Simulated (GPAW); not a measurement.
**Energy-loss spectra of Mg2Ge at finite momentum**

What would EELS show for Mg2Ge at finite q? The cell comes from an older database entry, whose edges can differ from later determinations, mostly by under a per cent.

Calculated with GPAW 26.7.0; DFT, RPBE, plane-wave PAW (GPAW data sets), scalar-relativistic, RPA, finite momentum transfer.

The database entry behind the starting cell differs from later determinations by our own check (0.1 to 0.3 % short, probably kX units), so it need not match the best structure at ambient conditions.

## (1) The starting structure

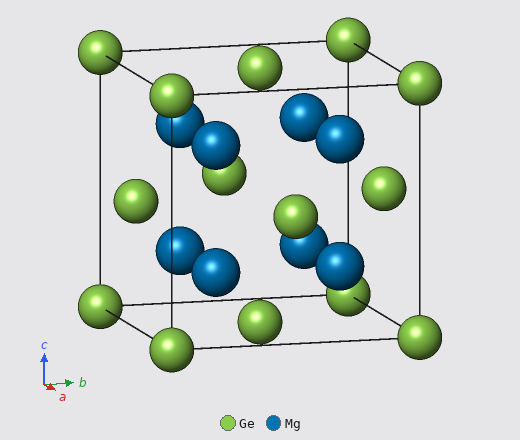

Start, viewed slightly off an axis; germanium green, magnesium blue. This picture shows the conventional cell, with its axes. Some periodic images of atoms are drawn too.

## (2) Ground state

First the ground state: is it a metal or has it a gap?

This step: DFT, RPBE, plane-wave PAW (GPAW data sets), scalar-relativistic, ground state (GPAW 26.7.0).

The input, gs.py:

```python
from ase import Atoms
from ase.dft.bandgap import bandgap
from gpaw import GPAW, PW, FermiDirac

atoms = Atoms(['Ge', 'Mg', 'Mg'],
              cell=[[0.00000000, 3.18900000, 3.18900000],
                    [3.18900000, 0.00000000, 3.18900000],
                    [3.18900000, 3.18900000, 0.00000000]],
              scaled_positions=[[0.00000000, 0.00000000, 0.00000000],
                                [0.75000000, 0.75000000, 0.75000000],
                                [0.25000000, 0.25000000, 0.25000000]],
              pbc=[True, True, True])
atoms.calc = GPAW(mode=PW(500), xc='RPBE', kpts={'size': (6, 6, 6), 'gamma': True},
                  occupations=FermiDirac(0.05), maxiter=150, txt='gs.txt')
print('energy (eV)', atoms.get_potential_energy())
print('Fermi level (eV)', atoms.calc.get_fermi_level())
print('valence electrons', atoms.calc.get_number_of_electrons())
print('gap (eV)', bandgap(atoms.calc, output=None)[0])
print('direct gap (eV)', bandgap(atoms.calc, direct=True, output=None)[0])
atoms.calc.write('gs.gpw')
```

Run with:

```sh
> OMP_NUM_THREADS=1 python gs.py
```

Numbers of over 12 decimals in the logs are rounded to 6 here.

The program printed:

```text
__  _  _
 | _ |_)|_||  |
 |__||  | ||/\| - 26.7.0

Versions:
  Python: 3.12.14
  ASE:    3.29.0
  Numpy:  2.5.5
  Scipy:  1.18.1
  Libxc:  7.0.0

Input parameters:
  mode=PW(ecut=500.0),
  kpts=MonkhorstPack(size=(6, 6, 6), gamma=True),
  maxiter=150,
  occupations=Occupations(name='fermi-dirac', width=0.05, fixmagmom=False),
  xc=XC(name='RPBE')

Diagonalizing LCAO Hamiltonian
Converting LCAO to pw mode

[...]
|         17 |        11.775 |     0.000 |
|         18 |        11.775 |     0.000 |

Gap: 0.148 eV
Transition (v -> c):
  (s=0, k=0, n=11, [0.00, 0.00, 0.00]) -> (s=0, k=12, n=12, [0.50, 0.50, 0.00])
Direct/indirect transitions are different
Direct gap: 1.180 eV
Transition at: (s=0, k=0, n=11, [0.00, 0.00, 0.00])

--- standard output ---
energy (eV) -7.759653
Fermi level (eV) 4.724971
valence electrons 24.0
gap (eV) 0.148489
direct gap (eV) 1.179841
[key lines of the parts left out:]
Converged in 11 steps
Free energy:      -7.760374
dipole moment: (-20.732413, -20.732413, -20.732413)  # |e|*Ang
```

It took 12 s on 1 thread of Arm Neoverse V1, shared host; peak memory 0.15 GiB.

This step gave:

* energy: -7.760 eV
* Fermi energy: 4.725 eV
* electrons: 24

The gap, 0.15 eV, is so small that the occupations stay smeared.

## (3) Bands for the response

The response needs many more empty bands than the density does.

This step: DFT, RPBE, plane-wave PAW (GPAW data sets), scalar-relativistic, bands at fixed density (GPAW 26.7.0).

The input, nscf.py:

```python
from ase.dft.bandgap import bandgap
from gpaw import GPAW, FermiDirac

calc = GPAW('gs.gpw').fixed_density(kpts={'size': (12, 12, 12), 'gamma': True}, nbands=50, convergence={'bands': 44},
                                    occupations=FermiDirac(0.05), txt='nscf.txt')
print('gap (eV)', bandgap(calc, output=None)[0])
print('direct gap (eV)', bandgap(calc, direct=True, output=None)[0])
print('top band over the Fermi level (eV)', min(calc.get_eigenvalues(kpt=k)[43] for k in range(len(calc.get_ibz_k_points()))) - calc.get_fermi_level())
calc.write('full.gpw', mode='all')
```

Run with:

```sh
> OMP_NUM_THREADS=1 python nscf.py
```

The program printed:

```text
Diagonalizing LCAO Hamiltonian
Converting LCAO to pw mode
convergence criteria:
- Maximum integral of absolute [eigenst]ate change: 4e-08 eV^2 / valence electron
maximum number of iterations: 150

SCF iterations
|iter     |      energy | eigst |  dens |
|iter:   1||             | +3.72 |       |
|iter:   2||             | +2.52 |       |
|iter:   3||             | +1.99 |       |
[...]
|iter:  13||             | -6.18 |       |
|iter:  14||             | -7.04 |       |
|iter:  15||             | -7.57c|       |
SCF steps: 15
  __  _  _
 | _ |_)|_||  |
 |__||  | ||/\| - 26.7.0

Versions:
  Python: 3.12.14
  ASE:    3.29.0
  Numpy:  2.5.5
  Scipy:  1.18.1
  Libxc:  7.0.0

Input parameters:
  mode=PW(ecut=500.0),
  convergence={'bands': 44},
  gpts=array([24, 24, 24]),
  kpts=MonkhorstPack(size=(12, 12, 12), gamma=True),
  maxiter=150,
  nbands=50,
  occupations=Occupations(name='fermi-dirac', width=0.05, fixmagmom=False),
  parallel={},
  xc=XC(name='RPBE')

--- standard output ---
gap (eV) 0.148489
direct gap (eV) 1.179841
top band over the Fermi level (eV) 27.919651
```

Wall time 2.7 min (1 thread); peak memory 0.27 GiB.

## (4) Loss at finite momentum

The inverse dielectric function at finite momentum is what electrons and inelastic X-rays measure.

This step: DFT, RPBE, plane-wave PAW (GPAW data sets), scalar-relativistic, RPA, finite momentum transfer (GPAW 26.7.0).

The input, eels.py:

```python
import numpy as np
from gpaw.response.df import DielectricFunction

df = DielectricFunction('full.gpw', frequencies={'type': 'nonlinear', 'domega0': 0.03, 'omega2': 8},
                        ecut=80,
                        eta=0.2,
                        nbands=44,
                        txt='df.txt')
for i, q_c in enumerate([[0.0833333333, 0.0000000000, 0.0000000000], [0.1666666667, 0.0000000000, 0.0000000000], [0.3333333333, 0.0000000000, 0.0000000000], [0.5000000000, 0.0000000000, 0.0000000000], [0.7500000000, 0.0000000000, 0.0000000000], [1.0000000000, 0.0000000000, 0.0000000000]]):
    df.get_eels_spectrum(xc='RPA', q_c=np.array(q_c), filename=f'eels_{i}.csv')
```

Run with:

```sh
> OMP_NUM_THREADS=1 python eels.py
```

The program printed:

```text
Using integrator: PointIntegrator
NonLinearFrequencyDescriptor(from 0.000 to 107.836 eV, 547 points)
Nonperiodic BCs:  [False False False]
Using integrator: PointIntegrator
NonLinearFrequencyDescriptor(from 0.000 to 107.836 eV, 547 points)
Nonperiodic BCs:  [False False False]
Using integrator: PointIntegrator

Calculating chi0 body with:
    Ground state adapter containing:
    Number of spins: 1
    Number of kpoints: 1728
    Number of irreducible kpoints: 72
    Number of completely occupied states: 9
    Number of partially occupied states: 14

    Linear response parametrization:
    q_c: [0.0833333333, 0.0, 0.0]
    Number of frequency points: 547
    Planewave cutoff: 80.0
    Number of bands: 44
    Number of planewaves: 113
    Broadening (eta): 0.2

Integrating chi0 body.

Symmetries of q_c:
    Direct symmetries (Uq -> q): 6
    Indirect symmetries (TUq -> q): 0
In total 6 allowed symmetries.

364 groups of equivalent kpoints. 78.935185% reduction.

Integral kind: spectral function
```

Wall time 4.3 min (1 thread); peak memory 0.53 GiB.

Numbers from this step:

* centre of weight of the strongest loss peak in the window: 12.84 eV

The loss function −Im 1/ε(q,E) has structure finer than the step of the table below, so its rows give means over 2.5 eV, whole bins alone (the curve runs from 0 to 27.8 eV). Peaks (eV: height): q = 0.14 Å⁻¹ 12.83: 5.51; q = 0.28 Å⁻¹ 12.92: 4.62; q = 0.57 Å⁻¹ 13.95: 2.90; q = 0.85 Å⁻¹ 16.03: 2.35; q = 1.28 Å⁻¹ 19.45: 1.46.

The momentum lies along (-0.58, 0.58, 0.58); shown as far as the bands summed reach, 28 eV; sum at mesh points, not converged in k. Table of loss function −Im 1/ε(q,E) by energy loss; means over each step:

| energy loss (eV) | q = 0.14 Å⁻¹ | q = 0.28 Å⁻¹ | q = 0.57 Å⁻¹ | q = 0.85 Å⁻¹ | q = 1.28 Å⁻¹ |
| --- | --- | --- | --- | --- | --- |
| 2.5 | 0.0263 | 0.0227 | 0.0163 | 0.0141 | 0.0161 |
| 5.0 | 0.0948 | 0.0852 | 0.0682 | 0.0692 | 0.104 |
| 7.5 | 0.198 | 0.193 | 0.172 | 0.174 | 0.181 |
| 10.0 | 0.607 | 0.567 | 0.526 | 0.439 | 0.271 |
| 12.5 | 3.54 | 3.18 | 1.81 | 0.846 | 0.435 |
| 15.0 | 1.56 | 1.79 | 2.42 | 1.85 | 0.614 |
| 17.5 | 0.568 | 0.650 | 1.00 | 1.77 | 1.13 |
| 20.0 | 0.360 | 0.367 | 0.425 | 0.621 | 1.32 |
| 22.5 | 0.214 | 0.202 | 0.185 | 0.235 | 0.711 |
| 25.0 | 0.0939 | 0.0887 | 0.0912 | 0.113 | 0.285 |

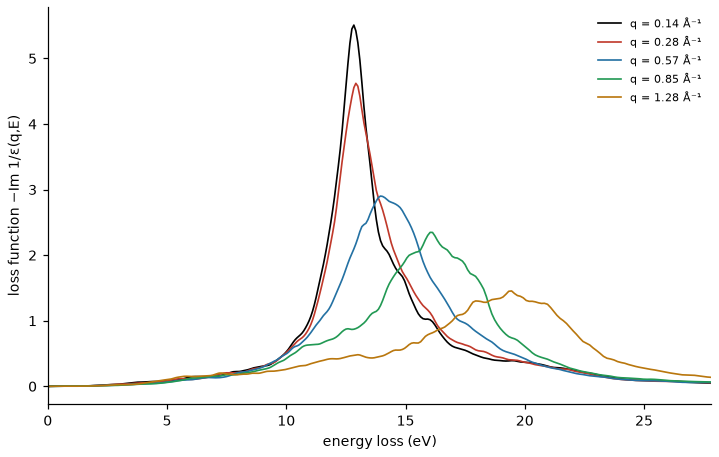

Loss function −Im 1/ε(q,E) against energy loss.

## (5) What came out

```json
{
 "centre of weight of the strongest loss peak in the window (loss at finite momentum, q = 0.14 per Å)": "12.8 eV"
}
```

At q = 0.14 Å⁻¹ the loss function has distinct maxima near 12.8 eV. Heights and fine structure depend on the k-mesh and the broadening typed. The window ends at 28 eV, and stronger loss can lie above it. 

[Machine, clock and banner lines and Python warnings are left out of the logs.]

[Logs are printed without paths, hosts, clocks, repeated set-up lines and the standing remarks that a program may print on its own settings, such as how far it seeks lower states.]

[Hosts, paths, dates, database ids (printed as entryN), source tags and the programs' standing remarks are cut or masked in the printed files.]
